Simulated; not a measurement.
# Run report: Bi₂Se₃, geometry relaxation (part 1 of 2)

Bi₂Se₃ (R-3m, 5 atoms in the cell), computed with DFT, r2SCAN, plane-wave PAW, default files, scalar-relativistic, no spin polarisation.

The structure derives from an entry of the Crystallography Open Database. It belongs to a series of runs on one base structure; here: functional r2SCAN, ions relaxed at fixed cell.

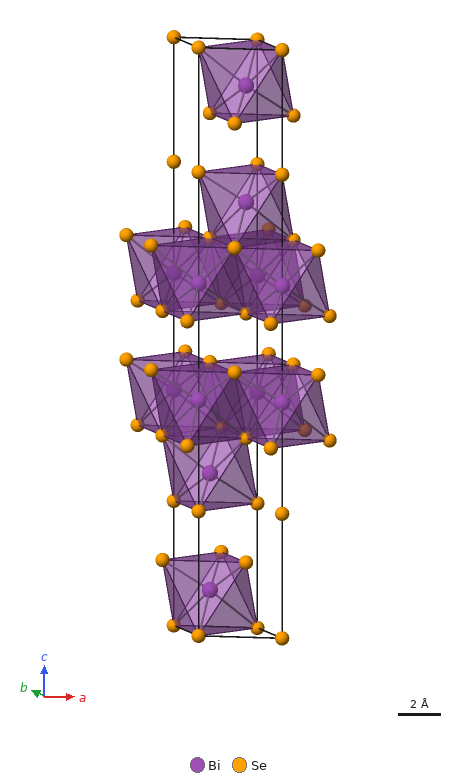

Fig. 1: The structure as given in the input (polyhedral view of the cell 3 times as large as that of the calculation, set on its symmetry axes, seen slightly off an axis; polyhedra are completed across the faces of the cell).

Input:
```yaml
crystal:
  lattice:
    - [2.0715, 1.1959810826, 9.5453333333]
    - [-2.0715, 1.1959810826, 9.5453333333]
    - [0.0, -2.3919621653, 9.5453333333]
  atoms:
    - { symbol: Bi, position: [0.4008, 0.4008, 0.4008] }
    - { symbol: Bi, position: [0.5992, 0.5992, 0.5992] }
    - { symbol: Se, position: [0.0, 0.0, 0.0] }
    - { symbol: Se, position: [0.2117, 0.2117, 0.2117] }
    - { symbol: Se, position: [0.7883, 0.7883, 0.7883] }
kpoints:
  mp_grid: { grid: [9, 9, 9] }
scf:
  occupations: { method: fermi_dirac, width: 0.01 }
hamiltonian:
  xc: r2scan
  pseudopotentials: { kind: paw }
output:
  forces: true
  stress: true
  populations: true
  efg: { quadrupole_moments_barn: { Bi: -0.516 }, contact_densities: true }
  write_density: true
  write_potential: true
  elf: true
  volumetric_format: npy
relax:
  f_tol: 0.02
  max_steps: 60
```

Hardware: 1 thread of Arm Neoverse V2, 24 GiB of memory available, shared host.

Run as:
```bash
dft run input.yaml --threads 1 --pin off --max-ram 3072MiB --backend cpu --events-out ev --progress --plain --runs-dir out
```

What the program printed:
```
Warning: output.stress: scf.convergence.dr2_threshold = 1e-7 eV (the SCF's general default) is looser than the 5e-10 eV advised for a printed stress (1e-10 eV for each atom of the cell: 5). What an SCF threshold leaves in a stress goes as its square root, and in the free energy as the threshold itself, and one threshold admits the most on a small cell: of the crystals measured, under no hybrid functional and no lock of the moments, on runs that ended without the residual-converged pass, on stresses that held no estimate of that error, the worst erred by over 100 MPa in a component at 1e-7 eV an atom and by under 5 at 1e-10. Every solve of this run answers to scf.convergence.dr2_threshold, and the tensor of one is reported: a single SCF on the reported geometry and on this run's grids (its basis.xc_grid and basis.ecutrho_ratio typed), with scf.convergence.dr2_threshold at 5e-10 eV or tighter, prints it and tightens no other solve. Else set scf.convergence.dr2_threshold to 5e-10 eV or tighter. The threshold is an SCF's pass mark: one that does not reach it within its budget of iterations ends unconverged, or closes short of it on a stop that the run arms, and scf.convergence.dr2_threshold's page says what that costs each kind of run
basis.fft_grid_basis auto: the FFT boxes are laid along the combinations [[1, -1, 0], [0, 1, 0], [0, -1, 1]] of the cell's own vectors, 4.143, 9.840 and 4.143 Å long. The dense box has 32×72×32 points. Along the cell's own vectors, as sized, it would have 72×72×72, 5.06 times as many. Of the 12 symmetry operations that the crystal satisfies within crystal.symmetry.tolerance (time reversal apart; of a slab, those that keep its plane) the dense box along the cell's own vectors carries 12, and the one as laid loses 8 of those. basis.fft_grid_basis: typed keeps the cell's own vectors: state it where this run's energies or levels are differenced outside the engine with another run's, or held beside a run that keeps those vectors. Those combinations have planes normal to reciprocal vector 3, as the cell's own vectors have. Each planar average written beside output.write_density, output.write_potential has a row for each plane of the box: 32. The volumetric files lie along those combinations, not along the cell's own vectors: a cube or XSF file states them, and fields.json those of NumPy files.
Bi: output.efg is read without spin–orbit coupling, which moves field gradients at and beside such atoms by some per cent and up to a factor of two; PAW files take it under magnetization.noncollinear and magnetization.spin_orbit
Engine: dft, aarch64-unknown-linux-gnu
Pseudopotentials: kind: paw
Pseudopotential: Bi, paw, valence charge 15, recommended cutoff 500 eV (meta_gga), Bi.paw
Pseudopotential: Se, paw, valence charge 16, recommended cutoff 500 eV (meta_gga), Se.paw
Functional definition: r2SCAN
  parameter k0 = 0.174
  parameter k1 = 0.065
  parameter a1 = 4.9479
  exchange = r2scan_x(k0 = k0, k1 = k1, a1 = a1)
  correlation = r2scan_c
Crystal: 5 atoms, lattice volume = 141.890 Å³
Basis set: ecut = 500 eV, 3587 PW (Γ), FFT grids on a1−a2, a2, −a2+a3, exchange–correlation on 128×288×128 points (64 copies of the dense FFT grid, shifted against one another)
Bands: 47, of which v1, the nominal top of the filled ones, is band 39 counted from 1 (38 counted from 0)
Symmetry: 12 space group operations
Space group: R-3m (ITA 166), of the structure as read, at distance tolerance 5.2e-5 Å
k-points: 85 of 729
Non-local potential: Bi, projectors of the file, l = 0: 2, l = 1: 2, l = 2: 2, l = 3: 2
Non-local potential: Se, projectors of the file, l = 0: 2, l = 1: 2, l = 2: 3, l = 3: 1
PAW form: soft (Blöchl's): semilocal exchange-correlation on the pseudo side does not see the compensation charge
PAW frozen core: Bi, regenerated for the run's functional (the file was generated under x = pbe(κ = 0.804, μ = 0.2195149727645171), c = pbe(β = 0.06672455060314922))
PAW frozen core: Se, regenerated for the run's functional (the file was generated under x = pbe(κ = 0.804, μ = 0.2195149727645171), c = pbe(β = 0.06672455060314922))
PAW one-centre angular grid: Bi, 590 points (default); XC on 160 Gauss nodes
PAW one-centre angular grid: Se, 590 points (default); XC on 160 Gauss nodes
Initial density: superposition of atomic densities (neutral atoms: chi_scale 0, normalization atom), corrected by the library's trained network
Initial wavefunctions: pseudopotential atomic-orbital guess
Functional: x = r2scan, c = r2scan; τ floored in thin density (d = 2e-4 eV/Å³)
SCF iter   1: F=—  HF=-41258.587888 eV  |F-HF|=—  |Δ(HF+E_count)|=         —  Δρ=4.63e-3  dr2=5.87e-2  dr2_τ=1.19e-2  ethr=1.77e-3  ⟨swp⟩=7.5  Hψ=16699  notcnv=0
preconditioner: auto → Resta (q_TF=auto, 2.469 Å⁻¹)  ε∞=3.8  [insulator: Δε(μ)=0.524 eV  Ē_g=9.922 eV  σ=0.010 eV  W_gap=1.00  n_scr=36 (ndim 8)  ℏωp=16.5 eV  f_vac=0.032  D(μ)=0.00/eV (n_scr^D=0)  ε∞_Penn≈3.8]
SCF iter   2: F=—  HF=-41258.596162 eV  |F-HF|=—  |Δ(HF+E_count)|=   8.27e-3  Δρ=2.25e-3  dr2=9.13e-3  dr2_τ=5.14e-4  ethr=7.53e-5  ⟨swp⟩=3.7  Hψ=8174  notcnv=0  defer=125
SCF iter   3: F=—  HF=-41258.596487 eV  |F-HF|=—  |Δ(HF+E_count)|=   3.25e-4  Δρ=1.08e-3  dr2=2.72e-3  dr2_τ=7.00e-5  ethr=1.17e-5  ⟨swp⟩=3.6  Hψ=6666  notcnv=0  defer=125
SCF iter   4: F=—  HF=-41258.596590 eV  |F-HF|=—  |Δ(HF+E_count)|=   1.04e-4  Δρ=3.50e-4  dr2=2.39e-4  dr2_τ=7.23e-6  ethr=3.49e-6  ⟨swp⟩=2.0  Hψ=4996  notcnv=0  defer=125
SCF iter   5: F=—  HF=-41258.596637 eV  |F-HF|=—  |Δ(HF+E_count)|=   4.66e-5  Δρ=1.43e-4  dr2=2.39e-5  dr2_τ=6.83e-7  ethr=3.06e-7  ⟨swp⟩=2.0  Hψ=6560  notcnv=0  defer=125
SCF iter   6: F=-41258.596649 eV  HF=-41258.596648 eV  |F-HF|=3.35e-7  |Δ(HF+E_count)|=   1.11e-5  Δρ=2.57e-5  dr2=1.22e-6  dr2_τ=2.72e-8  ethr=1.28e-8  ⟨swp⟩=11.6  Hψ=33645  notcnv=0
SCF 1 converged in 6 iterations: F = -41258.596649 eV  dr2 = 1.22e-6
  greatest PAW one-centre occupation: 1.000 electrons in one spin orbital (limit 2), on the Se atom at site 4 (counted from 0), in its partial waves of l = 2
relax step   1: F+E_penalty+E_count = -41258.59664851 eV  Δ(F+E_penalty+E_count) = +0.000e0 eV  max|allowed force component| = 8.291e-2 eV/Å  Δτ_max = 0.0000 Å  (6 SCF iters, dr2 threshold 1.00e-5 eV, accepted)
Initial density: handed on by an earlier stage of this run
Initial wavefunctions: those handed on with the density
iter 1 solved again at ethr=1.36e-5 eV; its pass at ethr=3.10e-3 eV (dr2=1.06e-2 eV) is discarded
SCF iter   1: F=—  HF=-41258.529960 eV  |F-HF|=—  |Δ(HF+E_count)|=         —  Δρ=2.84e-3  dr2=1.03e-2  dr2_τ=8.06e-2  ethr=1.36e-5  ⟨swp⟩=3.0  Hψ=13731  notcnv=0  defer=125
preconditioner: auto → Resta (q_TF=auto, 2.469 Å⁻¹)  ε∞=3.8  [insulator: Δε(μ)=0.560 eV  Ē_g=9.943 eV  σ=0.010 eV  W_gap=1.00  n_scr=36 (ndim 8)  ℏωp=16.5 eV  f_vac=0.044  D(μ)=0.00/eV (n_scr^D=0)  ε∞_Penn≈3.8]
SCF iter   2: F=—  HF=-41258.596119 eV  |F-HF|=—  |Δ(HF+E_count)|=   6.62e-2  Δρ=1.21e-3  dr2=1.71e-3  dr2_τ=4.04e-5  ethr=1.32e-5  ⟨swp⟩=3.0  Hψ=7023  notcnv=0  defer=125
SCF iter   3: F=—  HF=-41258.596294 eV  |F-HF|=—  |Δ(HF+E_count)|=   1.75e-4  Δρ=6.41e-4  dr2=4.38e-4  dr2_τ=1.32e-5  ethr=2.19e-6  ⟨swp⟩=2.2  Hψ=5341  notcnv=0  defer=125
SCF iter   4: F=—  HF=-41258.596527 eV  |F-HF|=—  |Δ(HF+E_count)|=   2.34e-4  Δρ=1.63e-4  dr2=2.00e-4  dr2_τ=3.38e-6  ethr=5.61e-7  ⟨swp⟩=2.8  Hψ=7415  notcnv=0  defer=125
SCF iter   5: F=—  HF=-41258.596615 eV  |F-HF|=—  |Δ(HF+E_count)|=   8.75e-5  Δρ=7.76e-5  dr2=1.67e-5  dr2_τ=4.55e-7  ethr=2.56e-7  ⟨swp⟩=2.0  Hψ=4347  notcnv=0  defer=125
SCF iter   6: F=—  HF=-41258.596617 eV  |F-HF|=—  |Δ(HF+E_count)|=   1.82e-6  Δρ=2.25e-5  dr2=6.92e-7  dr2_τ=2.55e-8  ethr=2.14e-8  ⟨swp⟩=2.0  Hψ=7185  notcnv=0  defer=125
SCF iter   7: F=-41258.596617 eV  HF=-41258.596617 eV  |F-HF|=7.64e-8  |Δ(HF+E_count)|=   4.49e-7  Δρ=7.22e-6  dr2=6.56e-8  dr2_τ=1.92e-9  ethr=5.51e-10  ⟨swp⟩=9.6  Hψ=31490  notcnv=0
SCF 2 converged in 7 iterations: F = -41258.596617 eV  dr2 = 6.56e-8
  Residual-converged pass: ⟨swp⟩=1.0  Hψ=4336  notcnv=0  max |occ|·‖R‖ = 7.1e-9 eV (tolerance 1.0e-8 eV)  dr2=6.56e-8  dr2_τ=1.92e-9  dr2_onsite=8.79e-9  max |Δocc| = 3.9e-23
relax step   2: F+E_penalty+E_count = -41258.59661738 eV  Δ(F+E_penalty+E_count) = +3.113e-5 eV  max|allowed force component| = 6.121e-2 eV/Å  Δτ_max = 0.0480 Å  (7 SCF iters, dr2 threshold 4.30e-7 eV, rejected (line search))
SCF iter   1: F=—  HF=-41258.531806 eV  |F-HF|=—  |Δ(HF+E_count)|=         —  Δρ=2.83e-3  dr2=9.69e-3  dr2_τ=8.03e-2  ethr=1.32e-4  ⟨swp⟩=5.8  Hψ=9668  notcnv=0  defer=124
preconditioner: auto → Resta (q_TF=auto, 2.469 Å⁻¹)  ε∞=3.8  [insulator: Δε(μ)=0.438 eV  Ē_g=9.883 eV  σ=0.010 eV  W_gap=1.00  n_scr=36 (ndim 8)  ℏωp=16.5 eV  f_vac=0.036  D(μ)=0.00/eV (n_scr^D=0)  ε∞_Penn≈3.8]
SCF iter   2: F=—  HF=-41258.596229 eV  |F-HF|=—  |Δ(HF+E_count)|=   6.44e-2  Δρ=1.18e-3  dr2=2.20e-3  dr2_τ=3.27e-5  ethr=1.24e-5  ⟨swp⟩=3.0  Hψ=7827  notcnv=0  defer=125
SCF iter   3: F=—  HF=-41258.596332 eV  |F-HF|=—  |Δ(HF+E_count)|=   1.03e-4  Δρ=6.83e-4  dr2=5.71e-4  dr2_τ=1.48e-5  ethr=2.82e-6  ⟨swp⟩=2.0  Hψ=4980  notcnv=0  defer=125
SCF iter   4: F=—  HF=-41258.596510 eV  |F-HF|=—  |Δ(HF+E_count)|=   1.77e-4  Δρ=2.51e-4  dr2=1.56e-4  dr2_τ=5.04e-6  ethr=7.32e-7  ⟨swp⟩=2.3  Hψ=5911  notcnv=0  defer=125
SCF iter   5: F=—  HF=-41258.596555 eV  |F-HF|=—  |Δ(HF+E_count)|=   4.56e-5  Δρ=1.11e-4  dr2=1.71e-5  dr2_τ=5.70e-7  ethr=2.01e-7  ⟨swp⟩=2.9  Hψ=7269  notcnv=0  defer=125
SCF iter   6: F=—  HF=-41258.596648 eV  |F-HF|=—  |Δ(HF+E_count)|=   9.27e-5  Δρ=3.34e-5  dr2=1.74e-6  dr2_τ=2.50e-8  ethr=2.20e-8  ⟨swp⟩=2.0  Hψ=7185  notcnv=0  defer=125
SCF iter   7: F=-41258.596649 eV  HF=-41258.596649 eV  |F-HF|=4.92e-8  |Δ(HF+E_count)|=   9.19e-7  Δρ=7.43e-6  dr2=8.95e-8  dr2_τ=1.35e-9  ethr=1.28e-10  ⟨swp⟩=8.0  Hψ=28016  notcnv=0
SCF 3 converged in 7 iterations: F = -41258.596649 eV  dr2 = 8.95e-8
relax step   3: F+E_penalty+E_count = -41258.59664877 eV  Δ(F+E_penalty+E_count) = -2.619e-7 eV  max|allowed force component| = 8.282e-2 eV/Å  Δτ_max = 0.0000 Å  (7 SCF iters, accepted)
SCF iter   1: F=—  HF=-41258.530020 eV  |F-HF|=—  |Δ(HF+E_count)|=         —  Δρ=2.83e-3  dr2=1.01e-2  dr2_τ=8.04e-2  ethr=1.24e-4  ⟨swp⟩=6.1  Hψ=10088  notcnv=0  defer=123
SCF iter   2: F=—  HF=-41258.596129 eV  |F-HF|=—  |Δ(HF+E_count)|=   6.61e-2  Δρ=1.21e-3  dr2=1.69e-3  dr2_τ=4.08e-5  ethr=1.30e-5  ⟨swp⟩=3.0  Hψ=7831  notcnv=0  defer=123
SCF iter   3: F=—  HF=-41258.596305 eV  |F-HF|=—  |Δ(HF+E_count)|=   1.76e-4  Δρ=6.39e-4  dr2=4.32e-4  dr2_τ=1.32e-5  ethr=2.17e-6  ⟨swp⟩=2.1  Hψ=5143  notcnv=0  defer=123
SCF iter   4: F=—  HF=-41258.596542 eV  |F-HF|=—  |Δ(HF+E_count)|=   2.37e-4  Δρ=1.64e-4  dr2=2.03e-4  dr2_τ=3.48e-6  ethr=5.54e-7  ⟨swp⟩=2.9  Hψ=7594  notcnv=0  defer=123
SCF iter   5: F=—  HF=-41258.596623 eV  |F-HF|=—  |Δ(HF+E_count)|=   8.06e-5  Δρ=7.77e-5  dr2=1.64e-5  dr2_τ=4.48e-7  ethr=2.61e-7  ⟨swp⟩=2.0  Hψ=4331  notcnv=0  defer=123
SCF iter   6: F=—  HF=-41258.596625 eV  |F-HF|=—  |Δ(HF+E_count)|=   1.94e-6  Δρ=2.24e-5  dr2=6.76e-7  dr2_τ=2.50e-8  ethr=2.10e-8  ⟨swp⟩=2.0  Hψ=7187  notcnv=0  defer=123
SCF iter   7: F=-41258.596625 eV  HF=-41258.596625 eV  |F-HF|=7.54e-8  |Δ(HF+E_count)|=   4.41e-7  Δρ=7.18e-6  dr2=6.52e-8  dr2_τ=1.88e-9  ethr=5.50e-10  ⟨swp⟩=9.6  Hψ=31485  notcnv=0
SCF 4 converged in 7 iterations: F = -41258.596625 eV  dr2 = 6.52e-8
  Residual-converged pass: ⟨swp⟩=1.0  Hψ=4339  notcnv=0  max |occ|·‖R‖ = 7.0e-9 eV (tolerance 1.0e-8 eV)  dr2=6.52e-8  dr2_τ=1.88e-9  dr2_onsite=8.69e-9  max |Δocc| = 3.2e-23
relax step   4: F+E_penalty+E_count = -41258.59662547 eV  Δ(F+E_penalty+E_count) = +2.330e-5 eV  max|allowed force component| = 6.121e-2 eV/Å  Δτ_max = 0.0479 Å  (7 SCF iters, dr2 threshold 4.29e-7 eV, rejected (line search))
SCF iter   1: F=—  HF=-41258.577892 eV  |F-HF|=—  |Δ(HF+E_count)|=         —  Δρ=1.54e-3  dr2=2.90e-3  dr2_τ=2.52e-2  ethr=3.77e-5  ⟨swp⟩=5.5  Hψ=9803  notcnv=0  defer=124
preconditioner: auto → Resta (q_TF=auto, 2.469 Å⁻¹)  ε∞=3.8  [insulator: Δε(μ)=0.470 eV  Ē_g=9.910 eV  σ=0.010 eV  W_gap=1.00  n_scr=36 (ndim 8)  ℏωp=16.5 eV  f_vac=0.039  D(μ)=0.00/eV (n_scr^D=0)  ε∞_Penn≈3.8]
SCF iter   2: F=—  HF=-41258.598974 eV  |F-HF|=—  |Δ(HF+E_count)|=   2.11e-2  Δρ=6.41e-4  dr2=6.40e-4  dr2_τ=9.92e-6  ethr=3.72e-6  ⟨swp⟩=3.0  Hψ=7827  notcnv=0  defer=124
SCF iter   3: F=—  HF=-41258.599005 eV  |F-HF|=—  |Δ(HF+E_count)|=   3.15e-5  Δρ=3.73e-4  dr2=1.66e-4  dr2_τ=4.53e-6  ethr=8.20e-7  ⟨swp⟩=2.0  Hψ=5062  notcnv=0  defer=124
SCF iter   4: F=—  HF=-41258.599058 eV  |F-HF|=—  |Δ(HF+E_count)|=   5.28e-5  Δρ=1.36e-4  dr2=4.87e-5  dr2_τ=1.42e-6  ethr=2.12e-7  ⟨swp⟩=2.3  Hψ=5515  notcnv=0  defer=124
SCF iter   5: F=—  HF=-41258.599154 eV  |F-HF|=—  |Δ(HF+E_count)|=   9.62e-5  Δρ=3.93e-5  dr2=4.40e-6  dr2_τ=1.36e-7  ethr=6.24e-8  ⟨swp⟩=2.9  Hψ=7135  notcnv=0  defer=124
SCF iter   6: F=—  HF=-41258.599154 eV  |F-HF|=—  |Δ(HF+E_count)|=   1.93e-7  Δρ=1.09e-5  dr2=1.65e-7  dr2_τ=5.26e-9  ethr=5.65e-9  ⟨swp⟩=2.0  Hψ=7186  notcnv=0  defer=124
SCF iter   7: F=-41258.599154 eV  HF=-41258.599154 eV  |F-HF|=1.46e-8  |Δ(HF+E_count)|=   1.28e-7  Δρ=3.33e-6  dr2=1.48e-8  dr2_τ=3.95e-10  ethr=1.28e-10  ⟨swp⟩=9.0  Hψ=28111  notcnv=0
SCF 5 converged in 7 iterations: F = -41258.599154 eV  dr2 = 1.48e-8
relax step   5: F+E_penalty+E_count = -41258.59915397 eV  Δ(F+E_penalty+E_count) = -2.505e-3 eV  max|allowed force component| = 5.735e-3 eV/Å  Δτ_max = 0.0228 Å  (7 SCF iters, accepted)
NSCF: frozen V_eff on 85 k-points
the band table was solved once a step of the walk had ended and its energy, with any forces and stress, was formed, with the checks that follow a solve (17559 applications of the Hamiltonian). They found nothing against the state; the energy, forces and stress were not computed again (output.eigenvalues in the input reference)
iter 1 solved again at ethr=1.91e-11 eV; its pass at ethr=3.10e-3 eV (dr2=1.49e-8 eV) is discarded
SCF iter   1: F=—  HF=-41258.599154 eV  |F-HF|=—  |Δ(HF+E_count)|=         —  Δρ=3.33e-6  dr2=1.48e-8  dr2_τ=3.95e-10  ethr=1.91e-11  ⟨swp⟩=2.0  Hψ=12420  notcnv=0
preconditioner: auto → Resta (q_TF=auto, 2.469 Å⁻¹)  ε∞=3.8  [insulator: Δε(μ)=0.497 eV  Ē_g=9.912 eV  σ=0.010 eV  W_gap=1.00  n_scr=36 (ndim 8)  ℏωp=16.5 eV  f_vac=0.039  D(μ)=0.00/eV (n_scr^D=0)  ε∞_Penn≈3.8]
SCF iter   2: F=-41258.599154 eV  HF=-41258.599154 eV  |F-HF|=7.03e-9  |Δ(HF+E_count)|=   1.01e-8  Δρ=2.11e-6  dr2=5.90e-9  dr2_τ=1.18e-10  ethr=1.90e-11  ⟨swp⟩=7.7  Hψ=21973  notcnv=0
SCF 6 converged in 2 iterations: F = -41258.599154 eV  dr2 = 5.90e-9
```

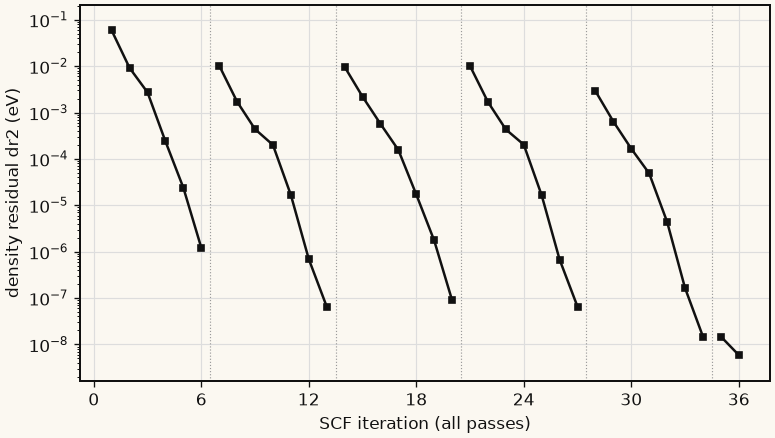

Fig. 2: Convergence of the self-consistent field: density residual dr2 against the SCF iteration. Dotted lines part the SCF passes that the log prints in full.

Timing: the run behind this (5 atoms in its input) needed 6.2 min of wall time on one thread of Arm Neoverse V2. The machine was shared, so the time is rough. The program was a development build.
